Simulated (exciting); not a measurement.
Consider ZnF2, space group P4_2/mnm.

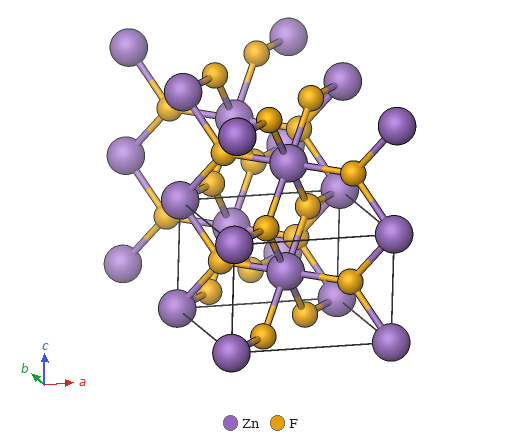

The structure (zinc purple, fluorine orange). 1×2×2 cells are drawn. Some periodic images of atoms are drawn too.

```xyz
6
Lattice="4.7048 0.0000 0.0000 0.0000 4.7048 0.0000 0.0000 0.0000 3.1338" Properties=species:S:1:pos:R:3 pbc="T T T"
Zn    2.3524    2.3524    1.5669
Zn    0.0000    0.0000    0.0000
F     3.7751    0.9297    1.5669
F     3.2821    3.2821    0.0000
F     0.9297    3.7751    1.5669
F     1.4227    1.4227    0.0000
```

Absorber: atom 1, with 2 F at 2.01 Å and 4 F at 2.05 Å (octahedral, site symmetry mmm). Method: exciting, all-electron LAPW+lo, PBEsol, exchange and screened direct term (singlet BSE), 3×3×5 shifted k points, 25 conduction bands, |G+q| up to 3 bohr⁻¹, full RPA screening with nempty = 51, Lorentzian half width 0.83 eV.

**Question.** Predict the Zn K near-edge structure at this level.

Bound core exciton? No bright one: the first bright state (over 5 % of the brightest) lies at 2.14 eV from the Kohn–Sham onset and at 1.67 eV from the lowest bare transition of its own mesh; weaker or dark states reach down to -1.59 eV. Maxima (height): 5.0 eV (1.00), 7.3 eV (0.83) and 16.7 eV (0.30).

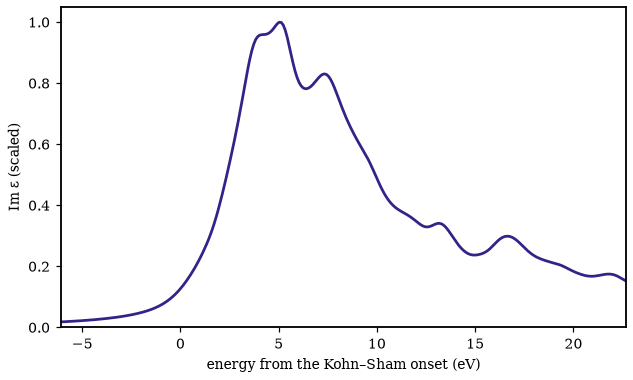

Energy from the Kohn–Sham onset, core level to the lowest empty state found on the meshes used; Im ε in relative units.

A mesh of 45 points doesn't converge binding energies, and fine structure above the first lines is partly noise of the mesh. The kernel cutoff is low for a compact core orbital, so the effect of exchange is a lower bound. The zero comes from the unshifted 3×3×5 ground-state mesh; it is exact only where the band minimum lies on that mesh. The structure is a published determination, not relaxed.

Wall times in the study that this comes from, which may hold more runs than are used here (exciting, PBEsol, LAPW, ZnF2, 6 atoms, k-mesh 3×3×5), all on 2 MPI ranks of Intel Xeon at 2.50GHz (Skylake/Cascade Lake), shared host:

| run | empty bands | runs | wall time |
| --- | --- | --- | --- |
| SCF | – | 2 | 3 to 3.9 min each |
| core-level BSE | 25 | 1 | 49 min |

Each time is that of one step. Some steps read the files of earlier runs, which need not all be listed here.

[Banner, clock and machine lines of the logs are left out without a mark of their own.]

[Logs are printed without paths, hosts, clocks, repeated set-up lines and the standing remarks that a program may print on its own settings, such as how far it seeks lower states.]

[Hosts, paths, dates, database ids (printed as entryN), source tags and the programs' standing remarks are cut or masked in the printed files.]
